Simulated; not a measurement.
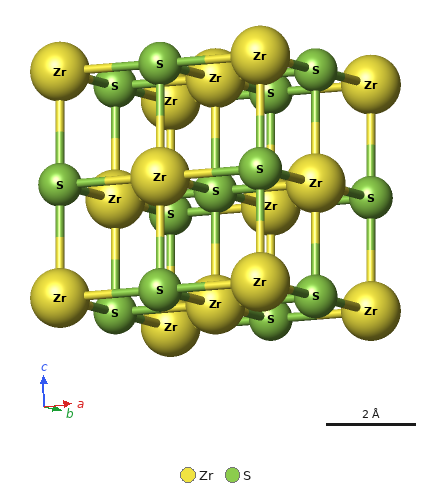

The input geometry (ball-and-stick view of the cell 4 times as large as that of the calculation, set on its symmetry axes, seen at an oblique angle). An atom can appear more than once, as a periodic image. Near neighbours in the periodic cell (some may lie outside the picture): Zr has 6 S at 2.58 Å; S has 6 Zr at 2.58 Å.

## Single-point calculation of ZrS

ZrS (Fm-3m, 2 atoms in the cell), computed with DFT, PBEsol, plane waves, PAW, no spin polarisation.

The structure derives from an entry of the Crystallography Open Database.

### The input
```yaml
crystal:
  lattice:
    - [3.6530201933, 0.0, 0.0]
    - [0.0, 8.9480354937, 0.0]
    - [1.8265100966, -2.9826784979, 1.054536096]
  atoms:
    - { symbol: Zr, position: [0.0, 0.0, 0.0] }
    - { symbol: S, position: [0.0, 0.5, 0.0] }
basis:
  ecutwfc: 420
kpoints:
  mp_grid: { grid: [15, 6, 48] }
hamiltonian:
  xc: pbesol
scf:
  occupations: { method: gaussian, width: 0.1 }
  initial_density: { chi_scale: 0.3 }
  convergence: { dr2_threshold: 1.0e-09 }
output:
  forces: true
  eigenvalues: true
  stress: true
```

Command:
```bash
dft run input.yaml --threads 2 --pin off --max-ram 5120MiB --backend cpu --events-out ev --progress --plain --runs-dir out
```

### What the program printed
```
Warning: crystal.symmetry: narrowed to the stabiliser of the k-point mesh — unitary ops 48 → 2; excluded 46 operations that carry a point of the 15×6×48 mesh (shift [0, 0, 0]) off the mesh (the run samples exactly the mesh kpoints.mp_grid names, as under crystal.symmetry.detect: false, and its converged state has the mesh's symmetry, not the crystal's; ε∞, the Born charges and the force constants of a linear response (`dielectric:` by the response, `phonons.method: dfpt`) are averaged over those of the crystal's operations that the state keeps within a tolerance, where `mesh_tensors`, `unaveraged_element` or `gamma_mean_max_change_ev_ang2` stands beside them; a row that `dielectric.field_direction` solves alone is averaged likewise, with nothing beside; a Γ-centred mesh of equal divisions is mapped onto itself by every operation and keeps the whole group, as does a half-shifted one under kpoints.further_shifts: images)
Warning: output.stress: scf.convergence.dr2_threshold = 1e-9 eV is looser than the 2e-10 eV advised for a printed stress (1e-10 eV for each atom of the cell: 2). What an SCF threshold leaves in a stress goes as its square root, and in the free energy as the threshold itself, and one threshold admits the most on a small cell: of the crystals measured, under no hybrid functional and no lock of the moments, on runs that ended without the residual-converged pass, on stresses that held no estimate of that error, the worst erred by over 100 MPa in a component at 1e-7 eV an atom and by under 5 at 1e-10. Set scf.convergence.dr2_threshold to 2e-10 eV or tighter. The threshold is an SCF's pass mark: one that does not reach it within its budget of iterations ends unconverged, or closes short of it on a stop that the run arms, and scf.convergence.dr2_threshold's page says what that costs each kind of run
basis.fft_grid_basis auto: the FFT boxes are laid along the combinations [[1, 0, 0], [-1, 1, 3], [0, 0, 1]] of the cell's own vectors, 3.653, 3.653 and 3.653 Å long. The dense box has 25×36×25 points. Along the cell's own vectors, as sized, it would have 25×60×25, 1.67 times as many. Of the 48 symmetry operations that the crystal satisfies within crystal.symmetry.tolerance (time reversal apart; of a slab, those that keep its plane) the dense box along the cell's own vectors carries 4, and the one as laid loses 2 of those. basis.fft_grid_basis: typed keeps the cell's own vectors: state it where this run's energies or levels are differenced outside the engine with another run's, or held beside a run that keeps those vectors.
Engine: dft, x86_64-unknown-linux-gnu
Pseudopotentials: kind: paw
Pseudopotential: Zr, paw, valence charge 12, recommended cutoff 420 eV (normal), Zr.paw
Pseudopotential: S, paw, valence charge 6, recommended cutoff 420 eV (normal), S.paw
Functional definition: PBEsol
  exchange = pbesol_x
  correlation = pbesol_c
Crystal: 2 atoms, lattice volume = 34.470 Å³
Basis set: ecut = 420 eV, 645 PW (Γ), FFT grids on a1, −a1+a2+3a3, a3, exchange–correlation on 50×72×50 points (8 copies of the dense FFT grid, shifted against one another)
Bands: 13, of which v1, the nominal top of the filled ones, is band 9 counted from 1 (8 counted from 0)
Symmetry: 2 space group operations
k-points: 2162 of 4320
Non-local potential: Zr, projectors of the file, l = 0: 3, l = 1: 2, l = 2: 2, l = 3: 2
Non-local potential: S, projectors of the file, l = 0: 2, l = 1: 2, l = 2: 2
PAW form: soft (Blöchl's): semilocal exchange-correlation on the pseudo side does not see the compensation charge
PAW frozen core: Zr, regenerated for the run's functional, and the local potential with it (the file was generated under x = pbe(κ = 0.804, μ = 0.2195149727645171), c = pbe(β = 0.06672455060314922))
PAW frozen core: S, regenerated for the run's functional, and the local potential with it (the file was generated under x = pbe(κ = 0.804, μ = 0.2195149727645171), c = pbe(β = 0.06672455060314922))
PAW one-centre angular grid: Zr, 590 points (default); XC on 64 Gauss nodes
PAW one-centre angular grid: S, 110 points (default); XC on 64 Gauss nodes
Initial density: superposition of atomic densities (chi_scale 0.3, normalization cell, long waves kept (reshape's long-wave potential 0.00 eV rms))
Initial wavefunctions: pseudopotential atomic-orbital guess
Functional: x = pbesol(κ = 0.804, μ = 0.12345679012345678), c = pbesol(β = 0.046)
SCF iter   1: F=—  HF=-5019.474993 eV  |F-HF|=—  |Δ(HF+E_count)|=         —  Δρ=1.30e-1  dr2=1.07e1  ethr=3.10e-3  ⟨swp⟩=5.0  Hψ=346381  notcnv=0
automatic band count: the SCF goes on with 17 bands, as 13 were too few: the levels above may hold too much charge
preconditioner: auto → Kerker (q_TF=auto, 2.448 Å⁻¹)  [metal: Δε(μ)=0.001 eV  Ē_g=10.745 eV  σ=0.100 eV  W_gap=0.00  n_scr=14 (ndim 8)  ℏωp=20.0 eV  f_vac=0.000  D(μ)=1.69/eV (n_scr^D=14)]
SCF iter   2: F=—  HF=-5017.745489 eV  |F-HF|=—  |Δ(HF+E_count)|=    1.73e0  Δρ=7.80e-2  dr2=4.00e0  ethr=3.10e-3  ⟨swp⟩=2.9  Hψ=81411  notcnv=0  defer=6055
SCF iter   3: F=—  HF=-5016.639261 eV  |F-HF|=—  |Δ(HF+E_count)|=    1.11e0  Δρ=1.48e-2  dr2=1.16e-1  ethr=3.10e-3  ⟨swp⟩=3.3  Hψ=66508  notcnv=0  defer=6055
SCF iter   4: F=—  HF=-5016.608637 eV  |F-HF|=—  |Δ(HF+E_count)|=   3.06e-2  Δρ=3.03e-3  dr2=2.86e-3  ethr=6.42e-4  ⟨swp⟩=2.2  Hψ=63922  notcnv=0  defer=6012
SCF iter   5: F=—  HF=-5016.608055 eV  |F-HF|=—  |Δ(HF+E_count)|=   5.82e-4  Δρ=3.12e-4  dr2=2.18e-5  ethr=1.59e-5  ⟨swp⟩=2.0  Hψ=39900  notcnv=0  defer=6011
SCF iter   6: F=—  HF=-5016.608067 eV  |F-HF|=—  |Δ(HF+E_count)|=   1.25e-5  Δρ=3.45e-5  dr2=1.31e-7  ethr=1.21e-7  ⟨swp⟩=2.2  Hψ=46653  notcnv=0  defer=6011
SCF iter   7: F=—  HF=-5016.608067 eV  |F-HF|=—  |Δ(HF+E_count)|=   3.96e-8  Δρ=4.26e-6  dr2=8.81e-9  ethr=7.28e-10  ⟨swp⟩=2.1  Hψ=45701  notcnv=0  defer=6011
SCF iter   8: F=-5016.608067 eV  HF=-5016.608067 eV  |F-HF|=1.46e-11  |Δ(HF+E_count)|=   2.09e-9  Δρ=6.61e-7  dr2=1.64e-10  ethr=5.56e-12  ⟨swp⟩=9.9  Hψ=183513  notcnv=0
SCF 1 converged in 8 iterations: F = -5016.608067 eV  dr2 = 1.64e-10
  greatest PAW one-centre occupation: 0.996 electrons in one spin orbital (limit 2), on the Zr atom at site 0 (counted from 0), in its partial waves of l = 0
SCF converged after 8 iterations
Free energy (F): -5016.608067 eV
Harris-Foulkes:  -5016.608067 eV  (|F-HF|=1.46e-11)
Internal energy: -5016.601730 eV  (E = F + TS)
E sigma→0 (E₀):  -5016.604899 eV
Entropy (-TS):   -0.006337 eV (-3.169 meV/atom)
Fermi energy:    15.264410 eV
--- Per-component energies (eV) ---
  E_band       = -60.169245
  E_kinetic    = 446.480495
  E_local      = -672.090300  (includes V_loc(G=0)·N_el)
  E_nonlocal   = 109.505363
  E_hartree    = 212.217808
  E_xc         = -259.669094
  E_vxc        = -281.906399  (∫ρ·V_xc dr)
  E_paw        = -3484.432058  (= ΣΔE_a)
  E_vpaw       = -86.593893  (= ΣTr[D̂ρ^β])
  E_aug_tail   = 0.000027  (compensation charges beyond the density's cutoff)
  E_ewald      = -1368.841640
  E_core_change = 0.227670  (= ΣΔE_core)
  E_smearing   = -0.006337  (= −TS)
  E_closure    = -0.000000  (closes the sum)
  Σ components = -5016.608067   (vs F -5016.608067, Δ=0.00e0)
--- Forces (eV/Å), atoms counted from 1 ---
  atom   1  Zr     0.00000000     0.00000000     0.00000000
  atom   2  S      0.00000000     0.00000000     0.00000000
  max |Σ_I F_I| component: 0.00e0 eV/Å
--- Stress (GPa, compression-positive) ---
        0.058175      -0.019905      -0.035987
       -0.019905      -0.064385      -0.042995
       -0.035987      -0.042995      -0.129190
  P = ⅓ Tr σ = -0.0451 GPa (-0.451 kbar)
--- Band table (eV; the first three rows and the last of 2162) ---
  k-point 0: bands = ["-34.5060", "-12.5021", "-12.5019", "-12.5002", "-0.7615", "11.7666", "11.7669", "11.7678", "13.8020", "13.8029", "13.8031", "14.5236", "14.5244", "17.4838", "22.4154", "27.8588", "27.8595"]
  k-point 1: bands = ["-34.5049", "-12.5163", "-12.5032", "-12.5025", "-0.7119", "11.3985", "11.5812", "11.6029", "13.8148", "13.9474", "13.9637", "14.6784", "14.8821", "17.6989", "22.5788", "27.5262", "27.5943"]
  k-point 2: bands = ["-34.5016", "-12.5571", "-12.5092", "-12.5064", "-0.5690", "10.6387", "11.1554", "11.2372", "13.8418", "14.2620", "14.3158", "15.1284", "15.6589", "18.3065", "23.0232", "26.7399", "26.8942"]
  k-point 2161: bands = ["-34.4659", "-12.8078", "-12.6477", "-12.6063", "0.3389", "8.5378", "9.7256", "10.2607", "12.9153", "16.6353", "17.5715", "17.6659", "18.9401", "19.6863", "22.6840", "24.5293", "25.4501"]
```

### Key numbers

- outcome: converged
- space group (tolerance 0.01 Å): Fm-3m (225)
- electrons treated: 18
- free energy: −5016.6081 eV
- Fermi energy: 15.264 eV
- gap on the k-point mesh: none (metallic)
- pressure: −0.05 GPa
- largest force (length of the vector): under 0.001 eV/Å
- hardware: 2 threads of Intel Xeon @ 2.50GHz (Skylake/Cascade Lake), 32 GiB of memory available, shared host
- wall time: 57 s (CPU time 1.8 min)
- peak memory: 1.3 GiB

Settings chosen away from the usual ones: scf.initial_density.chi_scale set to 0.3; kpoints.mp_grid.grid set to [15, 6, 48] (from [10, 4, 32]); scf.convergence.dr2_threshold set to 1e-09. The program warns: the SCF threshold is looser than advised for the printed stress; the k-point mesh lowers the symmetry that the run can use.
